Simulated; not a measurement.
**Run report: C₃H₂S, molecular dynamics**

The run: molecular dynamics of C₃H₂S. Method and program: RKS r2SCAN/def2-SVP.

The geometry comes from this level: PBE0-D4/def2-TZVP. Figures and captions count atoms from 1; the log counts them from 0 in places.

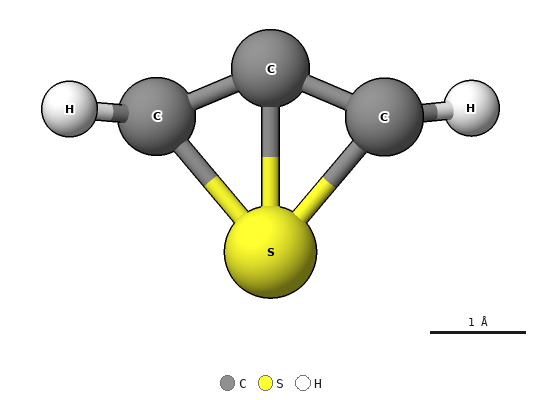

Fig. 1: The starting structure (ball-and-stick view, seen on its broad side). Bond lengths as drawn: C–C 1.32 Å, C–H 1.08 Å and C–S 1.88 to 1.93 Å.

### Key numbers

```csv
quantity,value
outcome,finished
mean temperature over the second half,505 K
trajectory,"20 steps, 10 fs"
ensemble,nvt_langevin
temperature in the input,700 K
time step,0.5 fs
potential energy (last step),−13964.6156 eV
SCF solution under orbital rotations (last step),stable
largest force (length of the vector) (last step),1.494 eV/Å
dipole moment (last step),0.71 D
hardware,"2 threads of Arm Neoverse V1, 23 GiB of memory available, shared host"
wall time,36 s (CPU time 68 s)
peak memory,0.35 GiB
```

### Remarks

So short a trajectory is not equilibrated. The logged temperature at the start can lie below the typed one, since it is counted over all degrees of freedom.

### Input file
```yaml
crystal:
  periodic: [false, false, false]
  atoms:
    - {symbol: C, position_ang: [0.518849, 0.315491, 0.167131]}
    - {symbol: C, position_ang: [0.817873, -0.743620, -0.565859]}
    - {symbol: S, position_ang: [-1.046071, -0.681686, -0.367354]}
    - {symbol: C, position_ang: [-0.602675, 0.850584, 0.619147]}
    - {symbol: H, position_ang: [1.298653, -0.815820, -1.529531]}
    - {symbol: H, position_ang: [-0.944629, 1.011051, 1.630266]}
basis:
  gaussian: {orbitals: def2-SVP}
hamiltonian: {xc: {name: r2SCAN}}
md: {timestep: 0.5 fs, n_steps: 20, ensemble: nvt_langevin, temperature: 700, initial_velocities: maxwell_boltzmann, friction: 0.01, seed: 409}
```

Command:
```bash
dft run in.yaml --threads 2 --pin off --events-out ev --progress --plain --max-ram 4352MiB
```

### Log
```
Functional definition: r2SCAN
  name "r2SCAN"
  cite "Furness, Kaplan, Ning, Perdew & Sun, J. Phys. Chem. Lett. 11, 8208 (2020) doi:10.1021/acs.jpclett.0c02405"
  cite "Furness, Kaplan, Ning, Perdew & Sun, J. Phys. Chem. Lett. 11, 9248 (2020) doi:10.1021/acs.jpclett.0c03077"
  parent r2scan
  parameter k0 = 0.174
  parameter k1 = 0.065
  parameter a1 = 4.9479
  exchange = r2scan_x(k0 = k0, k1 = k1, a1 = a1)
  correlation = r2scan_c
795 factors; their error is unknown
mean field evaluation 1: about -13958.6089 eV, gradient 4.7e1 eV
mean field evaluation 2: about -13946.9906 eV, gradient 7.8e1 eV
mean field evaluation 4: about -13964.6584 eV, gradient 8.6e0 eV
mean field evaluation 8: about -13964.8056 eV, gradient 1.9e-1 eV
mean field evaluation 16: about -13964.8057 eV, gradient 3.5e-6 eV
mean field -13964.80569725 eV, -513.1971436887 hartree, gradient 3.3e-6 eV, S^2 0.000000; 0 other end points of the search recorded, 0 dependent functions left out
the calculation of the forces begins
reference -13964.80570358 eV, -513.1971439213 hartree; 18, 18 occupied and 52, 52 virtual orbitals, 795 factors
md step     0: t =     0.00 fs  T =   583.3 K  F+E_penalty+E_count = -13964.80569725 eV  E_kin = 0.452410 eV  (29 SCF iters)
these checks for a lower state are left out or cut short: starts, cluster_reference, orbital_swaps, neighbouring_geometries, increment
795 factors; their error is unknown
mean field -13964.78866077 eV, -513.1965176095 hartree, gradient 1.1e-5 eV, S^2 0.000000; 0 other end points of the search recorded, 0 dependent functions left out
[... from here on the field's lines of each further geometry are left out, up to the last ...]
md step     1: t =     0.50 fs  T =   585.0 K  F+E_penalty+E_count = -13964.78866077 eV  E_kin = 0.453675 eV  (33 SCF iters)
md step     2: t =     1.00 fs  T =   554.7 K  F+E_penalty+E_count = -13964.76682457 eV  E_kin = 0.430232 eV  (32 SCF iters)
md step     3: t =     1.50 fs  T =   546.0 K  F+E_penalty+E_count = -13964.74049101 eV  E_kin = 0.423491 eV  (32 SCF iters)
md step     4: t =     2.00 fs  T =   542.2 K  F+E_penalty+E_count = -13964.70978283 eV  E_kin = 0.420500 eV  (33 SCF iters)
md step     5: t =     2.50 fs  T =   517.0 K  F+E_penalty+E_count = -13964.67687864 eV  E_kin = 0.400983 eV  (32 SCF iters)
md step     6: t =     3.00 fs  T =   522.4 K  F+E_penalty+E_count = -13964.64311980 eV  E_kin = 0.405119 eV  (33 SCF iters)
md step     7: t =     3.50 fs  T =   491.9 K  F+E_penalty+E_count = -13964.60793669 eV  E_kin = 0.381534 eV  (33 SCF iters)
md step     8: t =     4.00 fs  T =   449.3 K  F+E_penalty+E_count = -13964.57501486 eV  E_kin = 0.348443 eV  (33 SCF iters)
md step     9: t =     4.50 fs  T =   456.1 K  F+E_penalty+E_count = -13964.54779304 eV  E_kin = 0.353726 eV  (32 SCF iters)
md step    10: t =     5.00 fs  T =   417.5 K  F+E_penalty+E_count = -13964.52760300 eV  E_kin = 0.323796 eV  (33 SCF iters)
md step    11: t =     5.50 fs  T =   462.0 K  F+E_penalty+E_count = -13964.51752496 eV  E_kin = 0.358339 eV  (32 SCF iters)
md step    12: t =     6.00 fs  T =   445.7 K  F+E_penalty+E_count = -13964.51854844 eV  E_kin = 0.345701 eV  (32 SCF iters)
md step    13: t =     6.50 fs  T =   477.7 K  F+E_penalty+E_count = -13964.52851012 eV  E_kin = 0.370483 eV  (32 SCF iters)
md step    14: t =     7.00 fs  T =   497.5 K  F+E_penalty+E_count = -13964.54508991 eV  E_kin = 0.385853 eV  (32 SCF iters)
md step    15: t =     7.50 fs  T =   509.2 K  F+E_penalty+E_count = -13964.56325395 eV  E_kin = 0.394946 eV  (33 SCF iters)
md step    16: t =     8.00 fs  T =   541.2 K  F+E_penalty+E_count = -13964.57901243 eV  E_kin = 0.419769 eV  (33 SCF iters)
md step    17: t =     8.50 fs  T =   538.2 K  F+E_penalty+E_count = -13964.59202649 eV  E_kin = 0.417373 eV  (30 SCF iters)
md step    18: t =     9.00 fs  T =   553.0 K  F+E_penalty+E_count = -13964.60127569 eV  E_kin = 0.428899 eV  (33 SCF iters)
md step    19: t =     9.50 fs  T =   530.3 K  F+E_penalty+E_count = -13964.60808118 eV  E_kin = 0.411283 eV  (34 SCF iters)
the calculation of the forces begins
reference -13964.61556248 eV, -513.1901563649 hartree; 18, 18 occupied and 52, 52 virtual orbitals, 795 factors
795 factors; their error is unknown
mean field evaluation 192: about -13964.6156 eV, gradient 2.9e-4 eV
mean field -13964.61555612 eV, -513.1901561309 hartree, gradient 2.2e-5 eV, S^2 0.000000; 1 other end points of the search recorded, 0 dependent functions left out
the calculation of the forces begins
reference -13964.61556248 eV, -513.1901563649 hartree; 18, 18 occupied and 52, 52 virtual orbitals, 795 factors
md step    20: t =    10.00 fs  T =   582.8 K  F+E_penalty+E_count = -13964.61555612 eV  E_kin = 0.452021 eV  (29 SCF iters)
```

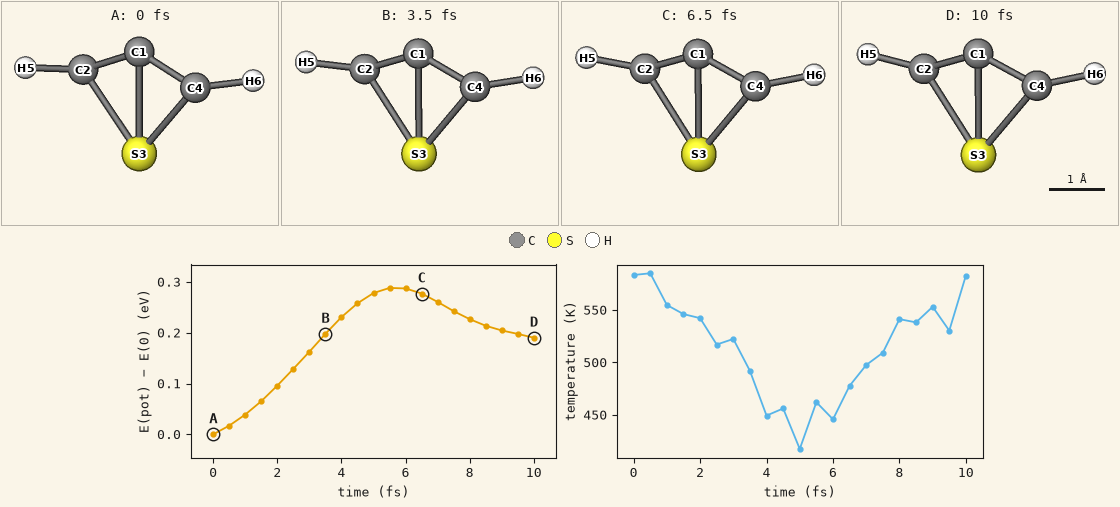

Fig. 2: Frames of the molecular dynamics (ball-and-stick, seen at an oblique angle) above the curves, on which the letters mark them. The trajectory kept here has 21 frames over 10 fs. The temperature starts at 583 K, ranges from 417 to 585 K and averages 505 K over the second half. The potential energy ends 0.190 eV above its first value. After an unweighted best fit of the last frame on the first, the root-mean-square displacement is 0.13 Å.

```
Total energy: -13964.61556248 eV, -513.1901563649 hartree
Atom 0 at     0.507545     0.323829     0.107912 Å, force     1.344370     0.020000     0.244437 eV/Å
Atom 1 at     0.786296    -0.721450    -0.633802 Å, force     0.090314    -0.396340     0.622443 eV/Å
Atom 2 at    -1.081883    -0.680686    -0.351219 Å, force    -0.079892    -0.015483     0.186057 eV/Å
Atom 3 at    -0.525295     0.816659     0.740512 Å, force    -1.185761     0.903609     0.097573 eV/Å
Atom 4 at     1.450484    -0.956585    -1.433192 Å, force     0.005705    -0.149610    -1.048221 eV/Å
Atom 5 at    -0.718088     0.956202     1.806617 Å, force    -0.174736    -0.362177    -0.102289 eV/Å
Dipole moment:     0.122926    -0.075683     0.031579 e Å
```

### Trajectory as extended XYZ (Å, eV, eV/Å), 21 frames, from step=0 to step=20
```
6
Properties=species:S:1:pos:R:3:forces:R:3 step=0 time_fs=0.0 energy=-13964.80570 temperature=583.3
C     0.5188    0.3155    0.1671    0.6162   0.3929   0.2105
C     0.8179   -0.7436   -0.5659    0.1802  -0.4770   0.0340
S    -1.0461   -0.6817   -0.3674   -0.4852  -0.3092  -0.1658
C    -0.6027    0.8506    0.6191   -0.3273   0.3830  -0.0841
H     1.2987   -0.8158   -1.5295    0.1767  -0.0403  -0.4064
H    -0.9446    1.0111    1.6303   -0.1607   0.0506   0.4118
6
Properties=species:S:1:pos:R:3:forces:R:3 step=1 time_fs=0.5 energy=-13964.78866 temperature=585.0
C     0.5158    0.3122    0.1623    0.7530   0.6911   0.4297
C     0.8154   -0.7383   -0.5669    0.3057  -0.8561  -0.1516
S    -1.0469   -0.6808   -0.3673   -0.5487  -0.3386  -0.1722
C    -0.5970    0.8463    0.6238   -0.5081   0.5177  -0.1070
H     1.3065   -0.8204   -1.5212    0.1973  -0.0568  -0.5061
H    -0.9321    1.0113    1.6334   -0.1992   0.0428   0.5073
6
Properties=species:S:1:pos:R:3:forces:R:3 step=2 time_fs=1.0 energy=-13964.76683 temperature=554.7
C     0.5130    0.3090    0.1570    0.8440   1.0449   0.6978
C     0.8129   -0.7330   -0.5676    0.4721  -1.2755  -0.4213
S    -1.0476   -0.6798   -0.3672   -0.6157  -0.3721  -0.1798
C    -0.5919    0.8420    0.6284   -0.6886   0.6542  -0.0604
H     1.3157   -0.8263   -1.5133    0.1908  -0.0707  -0.5525
H    -0.9214    1.0115    1.6385   -0.2027   0.0193   0.5162
6
Properties=species:S:1:pos:R:3:forces:R:3 step=3 time_fs=1.5 energy=-13964.74049 temperature=546.0
C     0.5103    0.3062    0.1517    0.9205   1.4155   0.9756
C     0.8105   -0.7279   -0.5682    0.6923  -1.7210  -0.7891
S    -1.0483   -0.6789   -0.3669   -0.6834  -0.4049  -0.1847
C    -0.5869    0.8378    0.6329   -0.8724   0.7938   0.0173
H     1.3260   -0.8336   -1.5069    0.1381  -0.0730  -0.5110
H    -0.9109    1.0117    1.6445   -0.1950  -0.0103   0.4918
6
Properties=species:S:1:pos:R:3:forces:R:3 step=4 time_fs=2.0 energy=-13964.70978 temperature=542.2
C     0.5081    0.3037    0.1467    0.9857   1.7717   1.2431
C     0.8075   -0.7228   -0.5691    0.9196  -2.1606  -1.1598
S    -1.0492   -0.6780   -0.3664   -0.7403  -0.4308  -0.1860
C    -0.5819    0.8338    0.6375   -1.0659   0.9402   0.1375
H     1.3367   -0.8412   -1.5005    0.0759  -0.0725  -0.4611
H    -0.9006    1.0125    1.6515   -0.1751  -0.0480   0.4263
6
Properties=species:S:1:pos:R:3:forces:R:3 step=5 time_fs=2.5 energy=-13964.67688 temperature=517.0
C     0.5062    0.3016    0.1420    1.0322   2.0982   1.4896
C     0.8043   -0.7184   -0.5704    1.1279  -2.5636  -1.4919
S    -1.0504   -0.6774   -0.3656   -0.7864  -0.4500  -0.1822
C    -0.5771    0.8299    0.6423   -1.2391   1.0765   0.2667
H     1.3474   -0.8497   -1.4934    0.0182  -0.0714  -0.4250
H    -0.8894    1.0128    1.6598   -0.1528  -0.0896   0.3427
6
Properties=species:S:1:pos:R:3:forces:R:3 step=6 time_fs=3.0 energy=-13964.64312 temperature=522.4
C     0.5048    0.3000    0.1376    1.0711   2.3846   1.7028
C     0.8010   -0.7146   -0.5719    1.3434  -2.9363  -1.8284
S    -1.0518   -0.6770   -0.3645   -0.8193  -0.4605  -0.1713
C    -0.5724    0.8261    0.6471   -1.3935   1.2043   0.3861
H     1.3588   -0.8599   -1.4868   -0.0643  -0.0602  -0.3534
H    -0.8771    1.0137    1.6683   -0.1374  -0.1319   0.2642
6
Properties=species:S:1:pos:R:3:forces:R:3 step=7 time_fs=3.5 energy=-13964.60794 temperature=491.9
C     0.5039    0.2988    0.1336    1.1109   2.6382   1.8860
C     0.7980   -0.7111   -0.5733    1.5727  -3.2991  -2.1863
S    -1.0534   -0.6767   -0.3635   -0.8344  -0.4603  -0.1525
C    -0.5674    0.8223    0.6520   -1.5559   1.3386   0.5331
H     1.3702   -0.8699   -1.4815   -0.1726  -0.0375  -0.2437
H    -0.8639    1.0162    1.6772   -0.1208  -0.1798   0.1633
6
Properties=species:S:1:pos:R:3:forces:R:3 step=8 time_fs=4.0 energy=-13964.57502 temperature=449.3
C     0.5034    0.2981    0.1301    1.1526   2.8289   2.0232
C     0.7958   -0.7082   -0.5747    1.7593  -3.5964  -2.4748
S    -1.0553   -0.6764   -0.3625   -0.8275  -0.4497  -0.1289
C    -0.5623    0.8188    0.6572   -1.7195   1.4682   0.7136
H     1.3808   -0.8778   -1.4766   -0.2692  -0.0164  -0.1577
H    -0.8510    1.0196    1.6873   -0.0956  -0.2346   0.0247
6
Properties=species:S:1:pos:R:3:forces:R:3 step=9 time_fs=4.5 energy=-13964.54779 temperature=456.1
C     0.5031    0.2979    0.1270    1.1865   2.9394   2.1052
C     0.7943   -0.7062   -0.5764    1.8806  -3.7919  -2.6506
S    -1.0573   -0.6763   -0.3614   -0.8000  -0.4291  -0.1010
C    -0.5574    0.8160    0.6627   -1.8549   1.5761   0.8912
H     1.3915   -0.8852   -1.4708   -0.3423  -0.0019  -0.1155
H    -0.8377    1.0228    1.6985   -0.0698  -0.2925  -0.1293
6
Properties=species:S:1:pos:R:3:forces:R:3 step=10 time_fs=5.0 energy=-13964.52760 temperature=417.5
C     0.5030    0.2979    0.1240    1.2077   2.9846   2.1431
C     0.7934   -0.7050   -0.5785    1.9527  -3.8924  -2.7407
S    -1.0591   -0.6766   -0.3602   -0.7656  -0.4045  -0.0704
C    -0.5528    0.8137    0.6687   -1.9326   1.6428   1.0052
H     1.4023   -0.8931   -1.4651   -0.4047   0.0114  -0.0908
H    -0.8238    1.0247    1.7097   -0.0575  -0.3420  -0.2463
6
Properties=species:S:1:pos:R:3:forces:R:3 step=11 time_fs=5.5 energy=-13964.51752 temperature=462.0
C     0.5034    0.2982    0.1210    1.2226   2.9428   2.1217
C     0.7931   -0.7049   -0.5816    1.9681  -3.8783  -2.7338
S    -1.0610   -0.6769   -0.3590   -0.7214  -0.3775  -0.0415
C    -0.5484    0.8117    0.6750   -1.9573   1.6685   1.0560
H     1.4122   -0.9011   -1.4605   -0.4566   0.0236  -0.0802
H    -0.8102    1.0249    1.7203   -0.0554  -0.3790  -0.3222
6
Properties=species:S:1:pos:R:3:forces:R:3 step=12 time_fs=6.0 energy=-13964.51855 temperature=445.7
C     0.5042    0.2992    0.1184    1.2377   2.7988   2.0304
C     0.7927   -0.7056   -0.5857    1.9219  -3.7452  -2.6243
S    -1.0632   -0.6772   -0.3578   -0.6621  -0.3434  -0.0117
C    -0.5443    0.8100    0.6815   -1.9419   1.6571   1.0516
H     1.4208   -0.9099   -1.4569   -0.4936   0.0348  -0.0870
H    -0.7973    1.0226    1.7303   -0.0620  -0.4021  -0.3590
6
Properties=species:S:1:pos:R:3:forces:R:3 step=13 time_fs=6.5 energy=-13964.52851 temperature=477.7
C     0.5051    0.3010    0.1162    1.2491   2.5685   1.8843
C     0.7924   -0.7066   -0.5904    1.8032  -3.4969  -2.3952
S    -1.0654   -0.6775   -0.3569   -0.5919  -0.3018   0.0206
C    -0.5408    0.8092    0.6885   -1.8944   1.6133   1.0119
H     1.4280   -0.9180   -1.4530   -0.4960   0.0351  -0.1391
H    -0.7854    1.0189    1.7405   -0.0700  -0.4182  -0.3825
6
Properties=species:S:1:pos:R:3:forces:R:3 step=14 time_fs=7.0 energy=-13964.54509 temperature=497.5
C     0.5056    0.3038    0.1143    1.2796   2.2460   1.6726
C     0.7921   -0.7083   -0.5954    1.6060  -3.1334  -2.0378
S    -1.0678   -0.6780   -0.3561   -0.5147  -0.2553   0.0542
C    -0.5377    0.8090    0.6959   -1.8334   1.5467   0.9375
H     1.4331   -0.9248   -1.4486   -0.4535   0.0198  -0.2478
H    -0.7741    1.0140    1.7506   -0.0839  -0.4240  -0.3787
6
Properties=species:S:1:pos:R:3:forces:R:3 step=15 time_fs=7.5 energy=-13964.56325 temperature=509.2
C     0.5056    0.3072    0.1127    1.3186   1.8770   1.4288
C     0.7915   -0.7103   -0.6007    1.3520  -2.6985  -1.5934
S    -1.0703   -0.6784   -0.3552   -0.4401  -0.2108   0.0857
C    -0.5351    0.8096    0.7035   -1.7535   1.4602   0.8210
H     1.4367   -0.9318   -1.4435   -0.3732  -0.0077  -0.4007
H    -0.7637    1.0080    1.7600   -0.1038  -0.4202  -0.3415
6
Properties=species:S:1:pos:R:3:forces:R:3 step=16 time_fs=8.0 energy=-13964.57901 temperature=541.2
C     0.5056    0.3108    0.1113    1.3527   1.4916   1.1772
C     0.7907   -0.7122   -0.6065    1.0781  -2.2355  -1.1219
S    -1.0727   -0.6788   -0.3544   -0.3676  -0.1684   0.1156
C    -0.5329    0.8105    0.7112   -1.6692   1.3719   0.7274
H     1.4394   -0.9396   -1.4387   -0.2806  -0.0382  -0.5614
H    -0.7544    1.0015    1.7704   -0.1134  -0.4214  -0.3369
6
Properties=species:S:1:pos:R:3:forces:R:3 step=17 time_fs=8.5 energy=-13964.59203 temperature=538.2
C     0.5059    0.3144    0.1102    1.3794   1.0968   0.9211
C     0.7896   -0.7144   -0.6128    0.8089  -1.7576  -0.6516
S    -1.0750   -0.6791   -0.3538   -0.2957  -0.1268   0.1422
C    -0.5307    0.8117    0.7188   -1.5718   1.2730   0.6088
H     1.4424   -0.9467   -1.4347   -0.1940  -0.0690  -0.7096
H    -0.7449    0.9935    1.7803   -0.1268  -0.4163  -0.3108
6
Properties=species:S:1:pos:R:3:forces:R:3 step=18 time_fs=9.0 energy=-13964.60128 temperature=553.0
C     0.5065    0.3176    0.1094    1.3880   0.7136   0.6764
C     0.7884   -0.7168   -0.6196    0.5298  -1.2765  -0.1692
S    -1.0774   -0.6797   -0.3531   -0.2206  -0.0855   0.1630
C    -0.5284    0.8131    0.7262   -1.4547   1.1586   0.4352
H     1.4452   -0.9511   -1.4314   -0.0924  -0.1108  -0.8749
H    -0.7352    0.9835    1.7887   -0.1501  -0.3994  -0.2303
6
Properties=species:S:1:pos:R:3:forces:R:3 step=19 time_fs=9.5 energy=-13964.60808 temperature=530.3
C     0.5071    0.3207    0.1086    1.3822   0.3505   0.4463
C     0.7872   -0.7192   -0.6267    0.2664  -0.8144   0.2838
S    -1.0797   -0.6802   -0.3523   -0.1468  -0.0478   0.1774
C    -0.5264    0.8145    0.7334   -1.3356   1.0409   0.2773
H     1.4470   -0.9535   -1.4306   -0.0008  -0.1476  -1.0184
H    -0.7261    0.9711    1.7976   -0.1653  -0.3817  -0.1664
6
Properties=species:S:1:pos:R:3:forces:R:3 step=20 time_fs=10.0 energy=-13964.61556 temperature=582.8
C     0.5075    0.3238    0.1079    1.3444   0.0200   0.2444
C     0.7863   -0.7215   -0.6338    0.0903  -0.3963   0.6224
S    -1.0819   -0.6807   -0.3512   -0.0799  -0.0155   0.1861
C    -0.5253    0.8167    0.7405   -1.1858   0.9036   0.0976
H     1.4505   -0.9566   -1.4332    0.0057  -0.1496  -1.0482
H    -0.7181    0.9562    1.8066   -0.1747  -0.3622  -0.1023
```

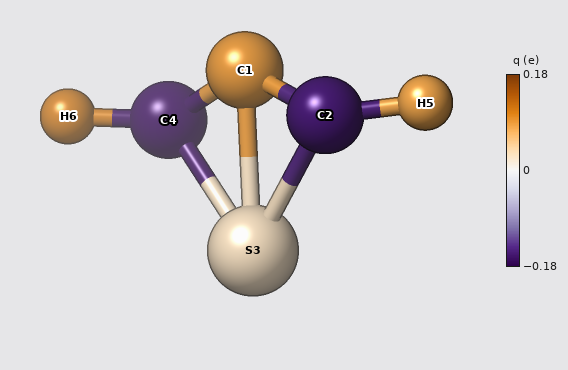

Fig. 3: Mulliken charges, as the colour of each atom (ball-and-stick view, seen at a tilt; atoms are numbered from 1 in the order of the input). By element: C −0.17 to +0.10, S +0.03 and H +0.08 to +0.12 e.
